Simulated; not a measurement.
**TiH (doublet): one geometry, many settings**

What do other methods and options give for TiH (doublet) at this geometry, and how long do they take?

Program: an electronic-structure code, Gaussian basis. Level of theory: the settings change from run to run. These are calculated values, not measurements.

22 further runs of the same task are left out: 12 for a known fault of the program, 5 that didn't finish, 5 set aside as unsound or not needed.

## Step 1: The system

The geometry is a PBE0/def2-TZVP stationary point (not a proven minimum) of the parent state, kept for this charge and spin.

2 atoms, charge 0, spin multiplicity 2.

Atoms are counted from 1 here; the program's logs count them from 0.

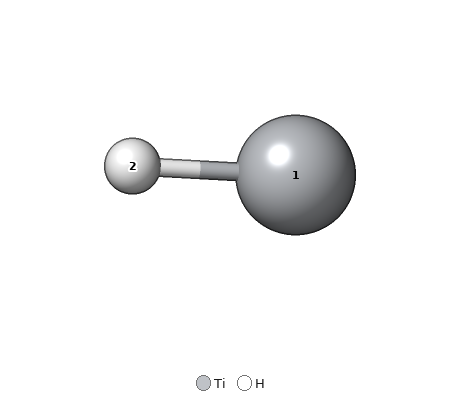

The structure; titanium light grey, hydrogen white; atoms are numbered from 1 in the order of the file.

## Step 2: CCSDTQ on ROHF/STO-3G

File in.yaml:

```yaml
crystal:
  periodic: [false, false, false]
  atoms:
    - {symbol: Ti, position_ang: [0.000000, 0.000000, 0.000000]}
    - {symbol: H, position_ang: [0.000000, 0.000000, 1.753968]}
basis:
  gaussian: {orbitals: STO-3G}
magnetization: {spin_polarized: false, initial_magnetization: 1}
hamiltonian: {pseudopotentials: {relativity: none}}
correlation: {method: ccsdtq, electrons: outside_noble_gas, diis_vectors: 1}
accuracy: high
```

Run with:

```console
$ dft run in.yaml --threads 1 --pin off --events-out ev --progress --plain --max-ram 2393MiB
```

Standard output (excerpt; [...] marks lines left out):

```text
Functional definition: HF
  name "HF"
  cite "Fock, Z. Phys. 61, 126 (1930) doi:10.1007/BF01340294"
  parent pbe
[...]
351 factors; integrals over basis functions are off by at most 3.5e-9 eV
[...]
mean field -22862.13513127 eV, -840.1679695626 hartree, gradient 4.1e-9 eV, S^2 0.750000; 18 other end points of the search recorded, 0 dependent functions left out
[...]
determinant -22862.13513127 eV, -840.1679695626 hartree, with singles and doubles -22864.02613410 eV, -840.2374626345 hartree
determinant -22861.83064887 eV, -840.1567800407 hartree, with singles and doubles -22863.62361385 eV, -840.2226702882 hartree
determinant -22861.60422742 eV, -840.1484592056 hartree, with singles and doubles -22863.31140008 eV, -840.2111966438 hartree
determinant -22861.59901642 eV, -840.1482677051 hartree, with singles and doubles -22863.34106245 eV, -840.2122867159 hartree
determinant -22860.19331209 eV, -840.0966090236 hartree, with singles and doubles -22862.38270821 eV, -840.1770678473 hartree
determinant -22858.76070433 eV, -840.0439616597 hartree, with singles and doubles -22860.06281131 eV, -840.0918132085 hartree
determinant -22862.13513127 eV, -840.1679695626 hartree, with singles and doubles -22864.04515319 eV, -840.2381615733 hartree
determinant -22861.83064887 eV, -840.1567800407 hartree, with singles and doubles -22863.65167605 eV, -840.2237015552 hartree
[...]
9 core orbitals not correlated: weight in the atoms' cores, before any rotation towards them, 1.000 or more for the frozen orbitals, at most 0.000 for the correlated occupied ones
reference -22862.13513127 eV, -840.1679695626 hartree; 3, 2 occupied and 7, 8 virtual orbitals, 351 factors
second order -0.96992856 eV of doubles, -0.00912378 eV of singles
cycle   1  -1.42501944 eV  change   -4.5e-1 eV  update   9.5e-2
[...]
cycle  72  -1.98529510 eV  change   5.3e-10 eV  update  3.7e-10
Total energy: -22864.12042637 eV, -840.2409278117 hartree
```

Wall time 6 s (1 thread of Intel Xeon 6975P-C, shared host).

From the report: correlation -1.9853 eV; T1 0.032; largest double amplitude 0.17.

## Step 3: BCCD/def2-TZVP

File in.yaml:

```yaml
crystal:
  periodic: [false, false, false]
  atoms:
    - {symbol: Ti, position_ang: [0.000000, 0.000000, 0.000000]}
    - {symbol: H, position_ang: [0.000000, 0.000000, 1.753968]}
basis:
  gaussian: {orbitals: def2-TZVP}
magnetization: {spin_polarized: false, initial_magnetization: 1}
hamiltonian: {xc: {name: B3LYP}}
correlation: {method: bccd, electrons: valence}
scf: {lower_state_search: full}
```

The command is unchanged.

Standard output (excerpt; [...] marks lines left out):

```text
Functional definition: B3LYP
  name "B3LYP"
  cite "Stephens, Devlin, Chabalowski & Frisch, J. Phys. Chem. 98, 11623 (1994) doi:10.1021/j100096a001"
  cite "Becke, Phys. Rev. A 38, 3098 (1988) doi:10.1103/PhysRevA.38.3098"
  cite "Lee, Yang & Parr, Phys. Rev. B 37, 785 (1988) doi:10.1103/PhysRevB.37.785"
  cite "Vosko, Wilk & Nusair, Can. J. Phys. 58, 1200 (1980) doi:10.1139/p80-159"
[...]
452 factors; integrals over basis functions are off by at most 1.3e-3 eV
[...]
mean field -23128.10998987 eV, -849.9423653316 hartree, gradient 3.6e-6 eV, S^2 0.750000; 16 other end points of the search recorded, 0 dependent functions left out
[...]
unrestricted determinant -23100.85418985 eV, -848.9407331557 hartree, S^2 1.7589
5 core orbitals not correlated: weight in the atoms' cores, before any rotation towards them, 1.000 or more for the frozen orbitals, at most 0.000 for the correlated occupied ones
reference -23099.22307720 eV, -848.8807908713 hartree; 7, 6 occupied and 39, 40 virtual orbitals, 452 factors
second order -8.35645419 eV of doubles, -0.26678234 eV of singles
cycle   1  -8.82389660 eV  change   -2.1e-1 eV  update   8.2e-2
[...]
cycle  20  -9.23554065 eV  change    1.1e-5 eV  update   1.5e-5
Total energy: -23108.45861785 eV, -849.2201907303 hartree
```

Wall time 11 s (1 thread of Intel Xeon 6975P-C, shared host).

From the report: correlation -9.2355 eV; largest double amplitude 0.08.

## Step 4: CCSD on ROHF/def2-mTZVP

File in.yaml:

```yaml
crystal:
  periodic: [false, false, false]
  atoms:
    - {symbol: Ti, position_ang: [0.000000, 0.000000, 0.000000]}
    - {symbol: H, position_ang: [0.000000, 0.000000, 1.753968]}
basis:
  gaussian: {orbitals: def2-mTZVP}
magnetization: {spin_polarized: false, initial_magnetization: 1}
correlation: {method: ccsd, electrons: valence}
scf: {omitted_lower_state_checks: [cluster_reference]}
output: {forces: true}
```

The command is unchanged.

Standard output (excerpt; [...] marks lines left out):

```text
Functional definition: HF
  name "HF"
  cite "Fock, Z. Phys. 61, 126 (1930) doi:10.1007/BF01340294"
  parent pbe
[...]
376 factors; integrals over basis functions are off by at most 2.7e-4 eV
[...]
mean field -23099.46409099 eV, -848.8896479646 hartree, gradient 1.2e-6 eV, S^2 0.750000; 21 other end points of the search recorded, 0 dependent functions left out
5 core orbitals not correlated: weight in the atoms' cores, before any rotation towards them, 1.000 or more for the frozen orbitals, at most 0.000 for the correlated occupied ones
reference -23099.46409099 eV, -848.8896479646 hartree; 7, 6 occupied and 24, 25 virtual orbitals, 376 factors
second order -6.61846447 eV of doubles, -0.01337943 eV of singles
cycle   1  -7.15025069 eV  change   -5.2e-1 eV  update   8.2e-2
[...]
cycle  25  -7.57265440 eV  change    4.9e-8 eV  update   2.1e-7
[...]
Total energy: -23107.03674539 eV, -849.1679378809 hartree
Atom 0 at     0.000000     0.000000     0.000000 Å, force    -0.000000     0.000000    -0.044567 eV/Å
Atom 1 at     0.000000     0.000000     1.753968 Å, force    -0.000000    -0.000000     0.044567 eV/Å
Dipole moment:    -0.000000     0.000000    -0.356907 e Å
Checks for a lower state left out: cluster_reference
```

Run time: 2.4 s. Hardware: 1 thread of Intel Xeon 6975P-C, shared host.

From the report: correlation -7.5727 eV; T1 0.058; largest double amplitude 0.14.

## Step 5: All runs side by side

```
                             level         correlated  functions  energy (eV)   time
             CCSDTQ on ROHF/STO-3G  outside noble gas         19  -22864.1204    6 s
BCCD/def2-TZVP (on B3LYP orbitals)            valence         51  -23108.4586   11 s
           CCSD on ROHF/def2-mTZVP            valence         36  -23107.0367  2.4 s
```

## Step 6: What came out

| quantity | value |
| --- | --- |
| runs | 3 |
| quickest | CCSD on ROHF/def2-mTZVP, 2.4 s |
| slowest | BCCD/def2-TZVP (on B3LYP orbitals), 11 s |

Total energies in different bases, with other cores or another treatment of relativity can't be set against each other. BCCD/def2-TZVP (on B3LYP orbitals) took 4 times as long as CCSD on ROHF/def2-mTZVP; the jobs differ in more than the method.
